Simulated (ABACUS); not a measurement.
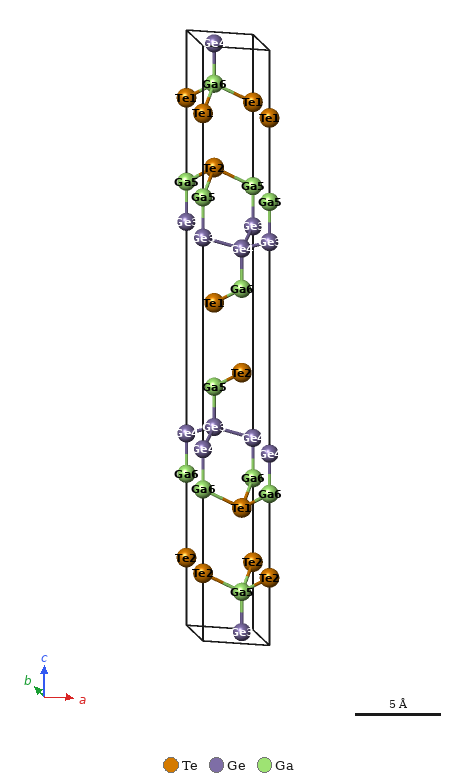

Figure 1. The structure (ball-and-stick view of the cell 3 times as large as that of the calculation, set on its symmetry axes, seen slightly off an axis; atoms are numbered from 1 in the order of the input). An atom can appear more than once, as a periodic image. Near neighbours in the periodic cell (some may lie outside the picture): Te has 3 Ga at 2.67 Å; Ge has 1 Ga at 2.44 Å and 3 Ge at 2.48 Å; Ga has 1 Ge at 2.44 Å and 3 Te at 2.67 Å.

**Band-structure run, with input and output: GaGeTe (part 1 of 2)**

System: GaGeTe (6 atoms in the cell).
Method: Kohn-Sham DFT of a periodic cell, LDA, GBRV ultrasoft 1.5 LDA, no spin polarisation (ABACUS 3.10.1).

The structure derives from a Materials Project entry.

The program's output:
```
ABACUS v3.10.1

               Atomic-orbital Based Ab-initio Computation at UStc

 ------------------------------------------------------------------------------------

 READING GENERAL INFORMATION
                           global_out_dir = OUT.GaGeTe/
                           global_in_card = INPUT
                               pseudo_dir = ./
                              orbital_dir =
                                    DSIZE = 4
                                    GSIZE = 1

 READING UNITCELL INFORMATION
                                    ntype = 3
                  lattice constant (Bohr) = 1.88973
              lattice constant (Angstrom) = 1

 READING ATOM TYPE 1
                               atom label = Te
                      L=0, number of zeta = 1
                      L=1, number of zeta = 1
                      L=2, number of zeta = 1
             number of atom for this type = 2

 READING ATOM TYPE 2
                               atom label = Ge
                      L=0, number of zeta = 1
                      L=1, number of zeta = 1
                      L=2, number of zeta = 1
             number of atom for this type = 2

 READING ATOM TYPE 3
                               atom label = Ga
                      L=0, number of zeta = 1
                      L=1, number of zeta = 1
                      L=2, number of zeta = 1
             number of atom for this type = 2

                        TOTAL ATOM NUMBER = 6
DIRECT COORDINATES
    atom                   x                   y                   z     mag                  vx                  vy                  vz
taud_Te1            0.8863652500        0.8863652500        0.8863652500  0.0000        0.0000000000        0.0000000000        0.0000000000
taud_Te2            0.1136347500        0.1136347500        0.1136347500  0.0000        0.0000000000        0.0000000000        0.0000000000
taud_Ge1            0.6777631300        0.6777631300        0.6777631300  0.0000        0.0000000000        0.0000000000        0.0000000000
taud_Ge2            0.3222368700        0.3222368700        0.3222368700  0.0000        0.0000000000        0.0000000000        0.0000000000
taud_Ga1            0.7454070300        0.7454070300        0.7454070300  0.0000        0.0000000000        0.0000000000        0.0000000000
taud_Ga2            0.2545929700        0.2545929700        0.2545929700  0.0000        0.0000000000        0.0000000000        0.0000000000

                          Volume (Bohr^3) = 1163.42
                             Volume (A^3) = 172.401

 Lattice vectors: (Cartesian coordinate: in unit of a_0)
             +2.03608            +1.17553            +12.0049
             -2.03608            +1.17553            +12.0049
                   +0            -2.35107            +12.0049
 Reciprocal vectors: (Cartesian coordinate: in unit of 2 pi/a_0)
             +0.24557            +0.14178          +0.0277664
             -0.24557            +0.14178          +0.0277664
                   +0           -0.283559          +0.0277664
 The esolver type has been set to : ksdft_pw

                PAO radial cut off (Bohr) = 10

 Read in pseudopotential file is te_lda_v1.uspp.F.UPF
                     pseudopotential type = US
          exchange-correlation functional = PZ
                 nonlocal core correction = 1
                        valence electrons = 6
                                     lmax = 2
                           number of zeta = 2
                     number of projectors = 5
                           L of projector = 0
                           L of projector = 0
                           L of projector = 1
                           L of projector = 1
                           L of projector = 2
                PAO radial cut off (Bohr) = 10

 Read in pseudopotential file is ge_lda_v1.4.uspp.F.UPF
                     pseudopotential type = US
          exchange-correlation functional = PZ
                 nonlocal core correction = 1
                        valence electrons = 14
                                     lmax = 2
                           number of zeta = 3
                     number of projectors = 6
                           L of projector = 0
                           L of projector = 0
                           L of projector = 1
                           L of projector = 1
                           L of projector = 2
                           L of projector = 2
                PAO radial cut off (Bohr) = 10

 Read in pseudopotential file is ga_lda_v1.4.uspp.F.UPF
                     pseudopotential type = US
          exchange-correlation functional = PZ
                 nonlocal core correction = 1
                        valence electrons = 19
                                     lmax = 2
                           number of zeta = 4
                     number of projectors = 6
                           L of projector = 0
                           L of projector = 0
                           L of projector = 1
                           L of projector = 1
                           L of projector = 2
                           L of projector = 2
     initial pseudo atomic orbital number = 50

 SETUP THE ELECTRONS NUMBER
            electron number of element Te = 6
      total electron number of element Te = 12
            electron number of element Ge = 14
      total electron number of element Ge = 28
            electron number of element Ga = 19
      total electron number of element Ga = 38
            AUTOSET number of electrons:  = 78
                           occupied bands = 39
                                   NBANDS = 53
                                   NLOCAL = 54

%%%%%%%%%%%%%%%%%%%%%%%%%%%%%%%%%%%%%%%%%%%%%%%%%%%%%%%%%%%%%%%%%%%%%%%%%%%%%%%%%%%%%%%%%%%%%%%%%%%%%%%%%%
 Warning: the number of valence electrons in pseudopotential > 4 for Ge: [Ar] 3d10 4s2 4p2
 Warning: the number of valence electrons in pseudopotential > 3 for Ga: [Ar] 3d10 4s2 4p1
 Pseudopotentials with additional electrons can yield (more) accurate outcomes, but may be less efficient.
 If you're confident that your chosen pseudopotential is appropriate, you can safely ignore this warning.
%%%%%%%%%%%%%%%%%%%%%%%%%%%%%%%%%%%%%%%%%%%%%%%%%%%%%%%%%%%%%%%%%%%%%%%%%%%%%%%%%%%%%%%%%%%%%%%%%%%%%%%%%%

 SETUP THE PLANE WAVE BASIS
 energy cutoff for charge/potential (unit:Ry) = 160
            fft grid for charge/potential = [ 96, 96, 96 ]
                        fft grid division = [ 1, 1, 1 ]
        big fft grid for charge/potential = [ 135, 135, 135 ]
                                     nbxx = 2460375
                                     nrxx = 884736

 SETUP PLANE WAVES FOR CHARGE/POTENTIAL
                    number of plane waves = 39763
                         number of sticks = 2237

 PARALLEL PW FOR CHARGE/POTENTIAL
     PROC   COLUMNS(POT)             PW
        1           2237          39763
 --------------- sum -------------------
        1           2237          39763
                            number of |g| = 3103
                                  max |g| = 14.4718
                                  min |g| = 0

 energy cutoff for dense charge/potential (unit:Ry) = 320
      fft grid for dense charge/potential = [ 135, 135, 135 ]
                                     nrxx = 2460375

 SETUP PLANE WAVES FOR dense CHARGE/POTENTIAL
                    number of plane waves = 112209
                         number of sticks = 4441

 PARALLEL PW FOR dense CHARGE/POTENTIAL
     PROC   COLUMNS(POT)             PW
        1           4441         112209
 --------------- sum -------------------
        1           4441         112209
                            number of |g| = 8010
                                  max |g| = 28.9448
                                  min |g| = 0

----------- Double Check Mixing Parameters Begin ------------
mixing_type: broyden
mixing_beta: 0.7
mixing_gg0: 1
mixing_gg0_min: 0.1
mixing_ndim: 8
----------- Double Check Mixing Parameters End ------------

 LATTICE VECTORS: (CARTESIAN COORDINATE: IN UNIT OF A0)
             +2.03608            +1.17553            +12.0049
             -2.03608            +1.17553            +12.0049
                   +0            -2.35107            +12.0049
                       right hand lattice = 1
                                   NORM_A = 12.233
                                   NORM_B = 12.233
                                   NORM_C = 12.233
                           ALPHA (DEGREE) = 19.1621
                           BETA  (DEGREE) = 19.1621
                           GAMMA (DEGREE) = 19.1621

 The lattice vectors have been changed (STRU_SIMPLE.cif)

(for optimal symmetric configuration:)
                             BRAVAIS TYPE = 7
                     BRAVAIS LATTICE NAME = 07. Rhombohedral (Trigonal) cell
                                    ibrav = 7
                                    IBRAV = 7
                                  BRAVAIS = TRIGONAL (RHOMBOEDRIC) CELL
                       LATTICE CONSTANT A = 12.233
                               COS(ALPHA) = 0.944594
Original cell was already a primitive cell.
                        ROTATION MATRICES = 12
              PURE POINT GROUP OPERATIONS = 12
                   SPACE GROUP OPERATIONS = 12
                                       C2 = 3
                                       C3 = 2
                                       C4 = 0
                                       C6 = 0
                                       S1 = 3
                                       S3 = 0
                                       S4 = 0
                                       S6 = 2
                              POINT GROUP = D_3d
                                       C2 = 3
                                       C3 = 2
                                       C4 = 0
                                       C6 = 0
                                       S1 = 3
                                       S3 = 0
                                       S4 = 0
                                       S6 = 2
               POINT GROUP IN SPACE GROUP = D_3d

 SETUP K-POINTS
                                    nspin = 1
                   Input type of k points = Monkhorst-Pack(Gamma)
                                   nkstot = 216
                       right hand lattice = 1
(for reciprocal lattice: )
                             BRAVAIS TYPE = 7
                     BRAVAIS LATTICE NAME = 07. Rhombohedral (Trigonal) cell
                                    ibrav = 7
                       right hand lattice = 1
(for k-lattice: )
                             BRAVAIS TYPE = 7
                     BRAVAIS LATTICE NAME = 07. Rhombohedral (Trigonal) cell
                                    ibrav = 7
                       right hand lattice = 1
                        ROTATION MATRICES = 12
                               nkstot_ibz = 32
K-POINTS REDUCTION ACCORDING TO SYMMETRY
     IBZ    DIRECT_X    DIRECT_Y    DIRECT_Z  WEIGHT  ibz2bz
       1  0.00000000  0.00000000  0.00000000  0.0046       0
       2  0.16666667  0.00000000  0.00000000  0.0278       1
       3  0.33333333  0.00000000  0.00000000  0.0278       2
       4  0.50000000  0.00000000  0.00000000  0.0139       3
       5  0.16666667  0.16666667  0.00000000  0.0278       7
       6  0.33333333  0.16666667  0.00000000  0.0556       8
       7  0.50000000  0.16666667  0.00000000  0.0556       9
       8 -0.16666667  0.33333333  0.00000000  0.0556      10
       9 -0.16666667  0.16666667  0.00000000  0.0278      11
      10  0.33333333  0.33333333  0.00000000  0.0278      14
      11  0.50000000  0.33333333  0.00000000  0.0556      15
      12 -0.33333333  0.33333333  0.00000000  0.0278      16
      13  0.50000000  0.50000000  0.00000000  0.0139      21
      14  0.16666667  0.16666667  0.16666667  0.0093      43
      15  0.33333333  0.16666667  0.16666667  0.0278      44
      16  0.50000000  0.16666667  0.16666667  0.0278      45
      17 -0.33333333  0.16666667  0.16666667  0.0278      46
      18 -0.16666667  0.16666667  0.16666667  0.0278      47
      19  0.33333333  0.33333333  0.16666667  0.0278      50
      20  0.50000000  0.33333333  0.16666667  0.0556      51
      21 -0.33333333  0.16666667  0.33333333  0.0556      52
      22 -0.16666667  0.33333333  0.16666667  0.0556      53
      23  0.50000000  0.50000000  0.16666667  0.0278      57
      24  0.50000000  0.33333333 -0.16666667  0.0556      58
      25 -0.16666667  0.50000000  0.16666667  0.0278      59
      26  0.33333333  0.33333333 -0.16666667  0.0278      64
      27  0.33333333  0.33333333  0.33333333  0.0093      86
      28  0.50000000  0.33333333  0.33333333  0.0278      87
      29 -0.33333333  0.33333333  0.33333333  0.0278      88
      30  0.50000000  0.50000000  0.33333333  0.0278      93
[... 2 further k points ...]

                               nkstot now = 32
[... K-POINTS DIRECT COORDINATES: 32 rows ...]

           k-point number in this process = 8
       minimum distributed K point number = 8
[... stars of the k points ...]

[... K-POINTS CARTESIAN COORDINATES: 8 rows ...]

[... K-POINTS DIRECT COORDINATES: 8 rows ...]

 SETUP PLANE WAVES FOR WAVE FUNCTIONS
     energy cutoff for wavefunc (unit:Ry) = 40
              fft grid for wave functions = [ 96, 96, 96 ]
                    number of plane waves = 6157
                         number of sticks = 645

 PARALLEL PW FOR WAVE FUNCTIONS
     PROC   COLUMNS(POT)             PW
        1            645           6157
 --------------- sum -------------------
        1            645           6157

 SETUP NONLOCAL PSEUDOPOTENTIALS IN PLANE WAVE BASIS
 Te non-local projectors:
 projector 1 L=0
 projector 2 L=0
 projector 3 L=1
 projector 4 L=1
 projector 5 L=2
 Ge non-local projectors:
 projector 1 L=0
 projector 2 L=0
 projector 3 L=1
 projector 4 L=1
 projector 5 L=2
 projector 6 L=2
 Ga non-local projectors:
 projector 1 L=0
 projector 2 L=0
 projector 3 L=1
 projector 4 L=1
 projector 5 L=2
 projector 6 L=2
      TOTAL NUMBER OF NONLOCAL PROJECTORS = 98

 Init Non-Local PseudoPotential table :
 Init Non-Local-Pseudopotential done.

                                     npwx = 5001

 Make real space PAO into reciprocal space.
       max mesh points in Pseudopotential = 771
     dq(describe PAO in reciprocal space) = 0.01
                                    max q = 763

 number of pseudo atomic orbitals for Te is 2
WARNING: norm of atomic wavefunction # 2 of atomic type Te is 0.999977, renormalized

 number of pseudo atomic orbitals for Ge is 3
WARNING: norm of atomic wavefunction # 3 of atomic type Ge is 0.999823, renormalized

 number of pseudo atomic orbitals for Ga is 4
WARNING: norm of atomic wavefunction # 4 of atomic type Ga is 0.999973, renormalized

 -------------------------------------------
 SELF-CONSISTENT
 -------------------------------------------

                                 init_chg = atomic

 PW ALGORITHM --------------- ION=   1  ELEC=   1--------------------------------

 Density error is 9.61625544725
                          Error Threshold = 0.01
----------------------------------------------------------
     Energy           Rydberg                 eV
----------------------------------------------------------
 E_KohnSham     -1306.2123085694     -17771.9301942780
 E_Harris       -1445.5707635204     -19667.9992460880
 E_Fermi        0.5520363630         7.5108400397
----------------------------------------------------------

 PW ALGORITHM --------------- ION=   1  ELEC=   2--------------------------------

 Density error is 4.63275701241
                          Error Threshold = 0.01
----------------------------------------------------------
     Energy           Rydberg                 eV
----------------------------------------------------------
 E_KohnSham     -1308.6677744119     -17805.3385209805
 E_Harris       -1219.6614609044     -16594.3454993047
 E_Fermi        0.4158227051         5.6575581467
----------------------------------------------------------

 PW ALGORITHM --------------- ION=   1  ELEC=   3--------------------------------

 Density error is 0.0514500587261
                          Error Threshold = 0.00593943206719
----------------------------------------------------------
     Energy           Rydberg                 eV
----------------------------------------------------------
 E_KohnSham     -1309.2698922606     -17813.5307545908
 E_Harris       -1306.2035264235     -17771.8107070531
 E_Fermi        0.4458916540         6.0666671846
----------------------------------------------------------

 PW ALGORITHM --------------- ION=   1  ELEC=   4--------------------------------

 Density error is 0.00942876399487
                          Error Threshold = 6.59616137514e-05
----------------------------------------------------------
     Energy           Rydberg                 eV
----------------------------------------------------------
 E_KohnSham     -1309.2766619788     -17813.6228613318
 E_Harris       -1306.3127255611     -17773.2964375408
 E_Fermi        0.4529453955         6.1626382620
----------------------------------------------------------

 PW ALGORITHM --------------- ION=   1  ELEC=   5--------------------------------

 Density error is 0.000149171509404
                          Error Threshold = 1.20881589678e-05
----------------------------------------------------------
     Energy           Rydberg                 eV
```

Time and hardware: the LDA band structure behind this (6 atoms in its input) took 23 min of wall time on 4 MPI ranks of Intel Xeon at 2.5 GHz (Skylake/Cascade Lake). The command was `OMP_NUM_THREADS=1 mpirun -np 4 abacus > log`. The host was shared with other jobs, which can slow a run.
